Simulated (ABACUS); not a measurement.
# Run report: Bi, band-structure run

System: Bi (1 atom in the cell).
Method: Kohn-Sham DFT of a periodic cell, LDA-PW92, PseudoDojo NC SR 0.4.1 LDA stringent, no spin polarisation (ABACUS 3.10.1).

The structure derives from a Materials Project entry. It belongs to a series of runs on one base structure; here: bands on the converged density.

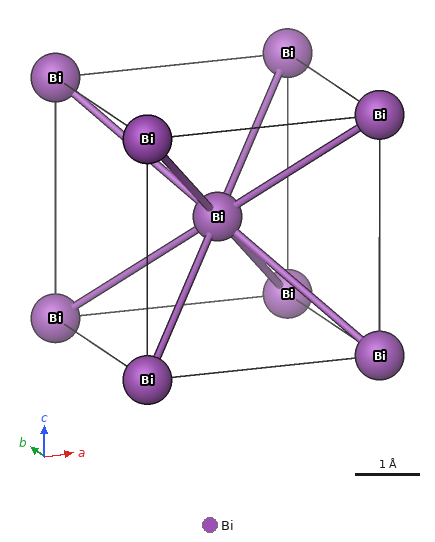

The structure (ball-and-stick view of the cell 2 times as large as that of the calculation, set on its symmetry axes, seen slightly off an axis). Near neighbours in the crystal (not all of them lie inside the picture): Bi has 8 Bi at 3.43 Å.

Input file:
```
INPUT_PARAMETERS
suffix              Bi
calculation         nscf
basis_type          pw
pseudo_dir          ./
symmetry            -1
dft_functional      LDA_X+LDA_C_PW
ecutwfc             89.0
pseudo_rcut         10
nspin               1
nbands              22
ks_solver           dav
smearing_method     fd
smearing_sigma      0.00367493
scf_thr             1e-08
scf_nmax            100
mixing_type         broyden
mixing_beta         0.7
init_chg            file
pw_diag_thr         1e-07
out_band            1
kpar                4
```

File STRU:
```
ATOMIC_SPECIES
Bi 208.9804 Bi.upf

LATTICE_CONSTANT
1.8897261246

LATTICE_VECTORS
1.9814305318 1.9814305318 1.9814305318
-1.9814305318 1.9814305318 1.9814305318
-1.9814305318 -1.9814305318 1.9814305318

ATOMIC_POSITIONS
Direct

Bi
0.0
1
0.0000000000 0.0000000000 0.0000000000 1 1 1
```

File KPT:
```
K_POINTS
8
Line
0.00000000 0.00000000 0.00000000 10 // G
-0.50000000 -0.50000000 -0.50000000 10 // H
0.00000000 0.00000000 -0.50000000 10 // N
0.00000000 0.00000000 0.00000000 10 // G
-0.25000000 0.25000000 -0.25000000 10 // P
-0.50000000 -0.50000000 -0.50000000 1 // H
-0.25000000 0.25000000 -0.25000000 10 // P
0.00000000 0.00000000 -0.50000000 1 // N
```

Machine: 4 threads of Intel Xeon (Sapphire Rapids), 16 GiB of memory available, shared host.

Launch command:
```bash
OMP_NUM_THREADS=1 mpirun -np 4 abacus > log
```

What the program printed:
```
ABACUS v3.10.1

               Atomic-orbital Based Ab-initio Computation at UStc

 ------------------------------------------------------------------------------------

 READING GENERAL INFORMATION
                           global_out_dir = OUT.Bi/
                           global_in_card = INPUT
                               pseudo_dir = ./
                              orbital_dir =
                                    DSIZE = 4
                                    GSIZE = 1

 READING UNITCELL INFORMATION
                                    ntype = 1
                  lattice constant (Bohr) = 1.88973
              lattice constant (Angstrom) = 1

 READING ATOM TYPE 1
                               atom label = Bi
                      L=0, number of zeta = 1
                      L=1, number of zeta = 1
                      L=2, number of zeta = 1
             number of atom for this type = 1

                        TOTAL ATOM NUMBER = 1
DIRECT COORDINATES
    atom                   x                   y                   z     mag                  vx                  vy                  vz
taud_Bi1            0.0000000000        0.0000000000        0.0000000000  0.0000        0.0000000000        0.0000000000        0.0000000000

                          Volume (Bohr^3) = 209.987
                             Volume (A^3) = 31.1169

 Lattice vectors: (Cartesian coordinate: in unit of a_0)
             +1.98143            +1.98143            +1.98143
             -1.98143            +1.98143            +1.98143
             -1.98143            -1.98143            +1.98143
 Reciprocal vectors: (Cartesian coordinate: in unit of 2 pi/a_0)
            +0.252343                  -0           +0.252343
            -0.252343           +0.252343                  -0
                   +0           -0.252343           +0.252343
 The esolver type has been set to : ksdft_pw

                PAO radial cut off (Bohr) = 10

 Read in pseudopotential file is Bi.upf
                     pseudopotential type = NC
          exchange-correlation functional = SLAPWNOGXNOGC
                 nonlocal core correction = 1
                        valence electrons = 23
                                     lmax = 2
                           number of zeta = 5
                     number of projectors = 6
                           L of projector = 0
                           L of projector = 0
                           L of projector = 1
                           L of projector = 1
                           L of projector = 2
                           L of projector = 2
 XC functional updated to : LDA_X+LDA_C_PW
          exchange-correlation functional = LDA_X+LDA_C_PW
     initial pseudo atomic orbital number = 13

 SETUP THE ELECTRONS NUMBER
            electron number of element Bi = 23
      total electron number of element Bi = 23
            AUTOSET number of electrons:  = 23
                           occupied bands = 12
                                   NBANDS = 22
                                   NLOCAL = 9

%%%%%%%%%%%%%%%%%%%%%%%%%%%%%%%%%%%%%%%%%%%%%%%%%%%%%%%%%%%%%%%%%%%%%%%%%%%%%%%%%%%%%%%%%%%%%%%%%%%%%%%%%%
 Warning: the number of valence electrons in pseudopotential > 5 for Bi: [Xe] 4f14 5d10 6s2 6p3
 Pseudopotentials with additional electrons can yield (more) accurate outcomes, but may be less efficient.
 If you're confident that your chosen pseudopotential is appropriate, you can safely ignore this warning.
%%%%%%%%%%%%%%%%%%%%%%%%%%%%%%%%%%%%%%%%%%%%%%%%%%%%%%%%%%%%%%%%%%%%%%%%%%%%%%%%%%%%%%%%%%%%%%%%%%%%%%%%%%

 SETUP THE PLANE WAVE BASIS
 energy cutoff for charge/potential (unit:Ry) = 356
            fft grid for charge/potential = [ 40, 40, 40 ]
                        fft grid division = [ 1, 1, 1 ]
        big fft grid for charge/potential = [ 40, 40, 40 ]
                                     nbxx = 64000
                                     nrxx = 64000

 SETUP PLANE WAVES FOR CHARGE/POTENTIAL
                    number of plane waves = 23767
                         number of sticks = 1125

 PARALLEL PW FOR CHARGE/POTENTIAL
     PROC   COLUMNS(POT)             PW
        1           1125          23767
 --------------- sum -------------------
        1           1125          23767
                            number of |g| = 233
                                  max |g| = 32.0932
                                  min |g| = 0

----------- Double Check Mixing Parameters Begin ------------
mixing_type: broyden
mixing_beta: 0.7
mixing_gg0: 1
mixing_gg0_min: 0.1
mixing_ndim: 8
----------- Double Check Mixing Parameters End ------------

 SETUP K-POINTS
                                    nspin = 1
                                   nkstot = 62
K-POINTS DIRECT COORDINATES
 KPOINTS    DIRECT_X    DIRECT_Y    DIRECT_Z  WEIGHT
       1  0.00000000  0.00000000  0.00000000  1.0000
       2 -0.05000000 -0.05000000 -0.05000000  1.0000
       3 -0.10000000 -0.10000000 -0.10000000  1.0000
       4 -0.15000000 -0.15000000 -0.15000000  1.0000
       5 -0.20000000 -0.20000000 -0.20000000  1.0000
       6 -0.25000000 -0.25000000 -0.25000000  1.0000
       7 -0.30000000 -0.30000000 -0.30000000  1.0000
       8 -0.35000000 -0.35000000 -0.35000000  1.0000
       9 -0.40000000 -0.40000000 -0.40000000  1.0000
      10 -0.45000000 -0.45000000 -0.45000000  1.0000
      11 -0.50000000 -0.50000000 -0.50000000  1.0000
      12 -0.45000000 -0.45000000 -0.50000000  1.0000
      13 -0.40000000 -0.40000000 -0.50000000  1.0000
      14 -0.35000000 -0.35000000 -0.50000000  1.0000
      15 -0.30000000 -0.30000000 -0.50000000  1.0000
      16 -0.25000000 -0.25000000 -0.50000000  1.0000
      17 -0.20000000 -0.20000000 -0.50000000  1.0000
      18 -0.15000000 -0.15000000 -0.50000000  1.0000
      19 -0.10000000 -0.10000000 -0.50000000  1.0000
      20 -0.05000000 -0.05000000 -0.50000000  1.0000
      21  0.00000000  0.00000000 -0.50000000  1.0000
      22  0.00000000  0.00000000 -0.45000000  1.0000
      23  0.00000000  0.00000000 -0.40000000  1.0000
      24  0.00000000  0.00000000 -0.35000000  1.0000
      25  0.00000000  0.00000000 -0.30000000  1.0000
      26  0.00000000  0.00000000 -0.25000000  1.0000
      27  0.00000000  0.00000000 -0.20000000  1.0000
      28  0.00000000  0.00000000 -0.15000000  1.0000
      29  0.00000000  0.00000000 -0.10000000  1.0000
      30  0.00000000  0.00000000 -0.05000000  1.0000
[... 32 further k points ...]

           k-point number in this process = 16
       minimum distributed K point number = 15

[... K-POINTS CARTESIAN COORDINATES: 16 rows ...]

[... K-POINTS DIRECT COORDINATES: 16 rows ...]

 SETUP PLANE WAVES FOR WAVE FUNCTIONS
     energy cutoff for wavefunc (unit:Ry) = 89
              fft grid for wave functions = [ 40, 40, 40 ]
                    number of plane waves = 3805
                         number of sticks = 333

 PARALLEL PW FOR WAVE FUNCTIONS
     PROC   COLUMNS(POT)             PW
        1            333           3805
 --------------- sum -------------------
        1            333           3805

 SETUP NONLOCAL PSEUDOPOTENTIALS IN PLANE WAVE BASIS
 Bi non-local projectors:
 projector 1 L=0
 projector 2 L=0
 projector 3 L=1
 projector 4 L=1
 projector 5 L=2
 projector 6 L=2
      TOTAL NUMBER OF NONLOCAL PROJECTORS = 18

 Init Non-Local PseudoPotential table :
 Init Non-Local-Pseudopotential done.

                                     npwx = 3043

 Make real space PAO into reciprocal space.
       max mesh points in Pseudopotential = 1001
     dq(describe PAO in reciprocal space) = 0.01
                                    max q = 1136

 number of pseudo atomic orbitals for Bi is 5
WARNING: norm of atomic wavefunction # 5 of atomic type Bi is 0.999887, renormalized

 -------------------------------------------
 NONSELF-CONSISTENT
 -------------------------------------------
                                 init_chg = file
 try to read charge from file
 Read in the charge density: OUT.Bi//Bi-CHARGE-DENSITY.restart

 PW ALGORITHM --------------- ION=   1  ELEC=   1--------------------------------
 k(1/62) Iter steps (avg)=9 threshold=1e-07
 k(2/62) Iter steps (avg)=9 threshold=1e-07
 k(3/62) Iter steps (avg)=13 threshold=1e-07
 k(4/62) Iter steps (avg)=14 threshold=1e-07
 k(5/62) Iter steps (avg)=18 threshold=1e-07
 k(6/62) Iter steps (avg)=17 threshold=1e-07
 k(7/62) Iter steps (avg)=20 threshold=1e-07
 k(8/62) Iter steps (avg)=23 threshold=1e-07
 k(9/62) Iter steps (avg)=19 threshold=1e-07
 k(10/62) Iter steps (avg)=18 threshold=1e-07
 k(11/62) Iter steps (avg)=14 threshold=1e-07
 k(12/62) Iter steps (avg)=17 threshold=1e-07
 k(13/62) Iter steps (avg)=17 threshold=1e-07
 k(14/62) Iter steps (avg)=21 threshold=1e-07
 k(15/62) Iter steps (avg)=32 threshold=1e-07
 k(16/62) Iter steps (avg)=31 threshold=1e-07
[... levels at 16 k points of this process ...]

 Density error is 0.00000000000
                          Error Threshold = 1.00000000000e-07
----------------------------------------------------------
     Energy           Rydberg                 eV
----------------------------------------------------------
 E_KohnSham     -464.3478396836      -6317.7764736868
 E_KS(sigma->0) -464.3477370935      -6317.7750778771
 E_Harris       -464.3478396836      -6317.7764736868
 E_band         -59.0746543048       -803.7519059261
 E_one_elec     -263.7875137901      -3589.0132487994
 E_Hartree      127.3839850308       1733.1480303651
 E_xc           -70.8702720228       -964.2395183196
 E_Ewald        -257.0738337212      -3497.6689453134
 E_entropy(-TS) -0.0002051802        -0.0027916194
 E_descf        0.0000000000         0.0000000000
 E_exx          0.0000000000         0.0000000000
 E_Fermi        0.9513845023         12.9442502201
----------------------------------------------------------

 charge density convergence is achieved
 final etot is -6317.7764737 eV
 EFERMI = 12.944250220 eV

 STATE ENERGY(eV) AND OCCUPATIONS    NSPIN == 1
 1/16 kpoint (Cartesian) = 0.0000 0.0000 0.0000 (3043 pws)
       1       -140.133      0.0322581
       2       -78.0704      0.0322581
       3       -78.0704      0.0322581
       4       -78.0704      0.0322581
       5       -9.42506      0.0322581
       6       -9.42506      0.0322581
       7       -9.42506      0.0322581
       8       -9.29283      0.0322581
       9       -9.29283      0.0322581
      10     -0.0866127      0.0322581
      11        18.5119    1.40707e-50
      12        18.5119    1.40707e-50
      13        18.5119    1.40707e-50
      14        22.6318    2.30853e-86
      15        23.9346        0.00000
      16        23.9346        0.00000
      17        23.9346        0.00000
      18        25.2285        0.00000
      19        25.2285        0.00000
      20        25.2285        0.00000
      21        26.3345        0.00000
      22        26.3345        0.00000

 2/16 kpoint (Cartesian) = 0.0000 0.0000 -0.025234 (2999 pws)
       1       -140.133      0.0322581
       2       -78.0705      0.0322581
       3       -78.0705      0.0322581
       4       -78.0705      0.0322581
       5       -9.42155      0.0322581
       6       -9.42155      0.0322581
       7       -9.42028      0.0322581
       8       -9.29618      0.0322581
       9       -9.29234      0.0322581
      10     0.00404172      0.0322581
      11        17.7347    7.92671e-44
      12        18.2238    4.47451e-48
      13        18.2238    4.47451e-48
      14        23.1903        0.00000
      15        23.3604        0.00000
      16        23.5815        0.00000
      17        23.5815        0.00000
      18        25.2688        0.00000
      19        26.0922        0.00000
      20        26.0922        0.00000
      21        26.6580        0.00000
      22        27.2424        0.00000

 3/16 kpoint (Cartesian) = 0.0000 0.0000 -0.050469 (2975 pws)
       1       -140.133      0.0322581
       2       -78.0706      0.0322581
       3       -78.0706      0.0322581
       4       -78.0706      0.0322581
       5       -9.41103      0.0322581
       6       -9.41103      0.0322581
       7       -9.40642      0.0322581
       8       -9.30592      0.0322581
       9       -9.29208      0.0322581
      10       0.274091      0.0322581
      11        16.2848    3.11242e-31
      12        17.4505    2.33095e-41
      13        17.4505    2.33095e-41
      14        21.9895    8.76617e-81
      15        23.4412        0.00000
      16        23.4412        0.00000
      17        24.4658        0.00000
      18        25.3913        0.00000
      19        27.6626        0.00000
      20        27.6626        0.00000
      21        27.7731        0.00000
      22        28.9257        0.00000

 4/16 kpoint (Cartesian) = 0.0000 0.0000 -0.075703 (2971 pws)
       1       -140.133      0.0322581
       2       -78.0708      0.0322581
       3       -78.0707      0.0322581
       4       -78.0707      0.0322581
       5       -9.39364      0.0322581
       6       -9.39364      0.0322581
       7       -9.38485      0.0322581
       8       -9.32119      0.0322581
       9       -9.29513      0.0322581
      10       0.716801      0.0322581
      11        14.8373    1.16421e-18
      12        16.4160    2.25762e-32
      13        16.4160    2.25762e-32
      14        20.8500    6.92708e-71
      15        23.7548        0.00000
      16        23.7548        0.00000
      17        25.2492        0.00000
      18        25.6000        0.00000
      19        29.1676        0.00000
      20        29.4401        0.00000
      21        29.4401        0.00000
      22        30.8384        0.00000

 5/16 kpoint (Cartesian) = 0.0000 0.0000 -0.10094 (2979 pws)
       1       -140.133      0.0322581
       2       -78.0710      0.0322581
       3       -78.0709      0.0322581
       4       -78.0709      0.0322581
       5       -9.36995      0.0322581
       6       -9.36995      0.0322581
       7       -9.35770      0.0322581
       8       -9.34058      0.0322581
       9       -9.30485      0.0322581
      10        1.31760      0.0322581
      11        13.5721    1.13511e-07
      12        15.3233    6.98773e-23
      13        15.3233    6.98773e-23
      14        19.8491    3.41736e-62
      15        24.4192        0.00000
      16        24.4192        0.00000
      17        25.8999        0.00000
      18        25.9089        0.00000
      19        28.0999        0.00000
      20        31.2577        0.00000
      21        31.2577        0.00000
      22        32.8407        0.00000

 6/16 kpoint (Cartesian) = 0.0000 0.0000 -0.12617 (2971 pws)
       1       -140.133      0.0322581
       2       -78.0712      0.0322581
       3       -78.0711      0.0322581
       4       -78.0711      0.0322581
       5       -9.36228      0.0322581
       6       -9.34131      0.0322581
       7       -9.34131      0.0322581
       8       -9.32763      0.0322581
       9       -9.32312      0.0322581
      10        2.04867      0.0322581
      11        12.5544      0.0322448
      12        14.2927    6.25980e-14
      13        14.2927    6.25980e-14
      14        19.0035    7.56803e-55
      15        25.3483        0.00000
      16        25.3483        0.00000
      17        25.7228        0.00000
      18        26.2937        0.00000
      19        26.6558        0.00000
      20        32.9683        0.00000
      21        32.9683        0.00000
      22        34.7881        0.00000

[... levels at 10 further k points ...]

 --------------------------------------------
 !FINAL_ETOT_IS -6317.776473686815 eV
 --------------------------------------------

 Output bands in file: OUT.Bi/BANDS_1.dat
```

Standard output:
```
ABACUS v3.10.1

               Atomic-orbital Based Ab-initio Computation at UStc

 dft_functional readin is: LDA_X+LDA_C_PW
 dft_functional in pseudopot file is: SLAPWNOGXNOGC
 Please make sure this is what you need

%%%%%%%%%%%%%%%%%%%%%%%%%%%%%%%%%%%%%%%%%%%%%%%%%%%%%%%%%%%%%%%%%%%%%%%%%%%%%%%%%%%%%%%%%%%%%%%%%%%%%%%%%
 Warning: the number of valence electrons in pseudopotential > 5 for Bi: [Xe] 4f14 5d10 6s2 6p3
 Pseudopotentials with additional electrons can yield (more) accurate outcomes, but may be less efficient.
 If you're confident that your chosen pseudopotential is appropriate, you can safely ignore this warning.
%%%%%%%%%%%%%%%%%%%%%%%%%%%%%%%%%%%%%%%%%%%%%%%%%%%%%%%%%%%%%%%%%%%%%%%%%%%%%%%%%%%%%%%%%%%%%%%%%%%%%%%%%

 UNIFORM GRID DIM        : 40 * 40 * 40
 UNIFORM GRID DIM(BIG)   : 40 * 40 * 40
func,idLDA_X 1
func,idLDA_C_PW 12
 ---------------------------------------------------------
 ---------------------------------------------------------
 SPIN    KPOINTS         PROCESSORS  THREADS
 1       62              4           4
 ---------------------------------------------------------
 Use plane wave basis
 ---------------------------------------------------------
 ELEMENT NATOM       XC
 Bi      1
 ---------------------------------------------------------
 Initial plane wave basis and FFT box
 ---------------------------------------------------------
 -------------------------------------------
 NONSELF-CONSISTENT :
 -------------------------------------------
 START CHARGE      : file
 ITER       ETOT/eV          EDIFF/eV         DRHO     TIME/s
 DA1     -6.31777647e+03   0.00000000e+00   0.0000e+00   4.82
```

Summary:

- outcome: converged
- space group (tolerance 0.01 Å): Im-3m (229)
- electrons treated: 23
- Fermi energy of the self-consistent step: 13.414 eV
- wall time: 5.3 s (CPU time 21 s)
- peak memory: 0.36 GiB

Remarks:

Spin–orbit coupling is left out, which matters for Bi.
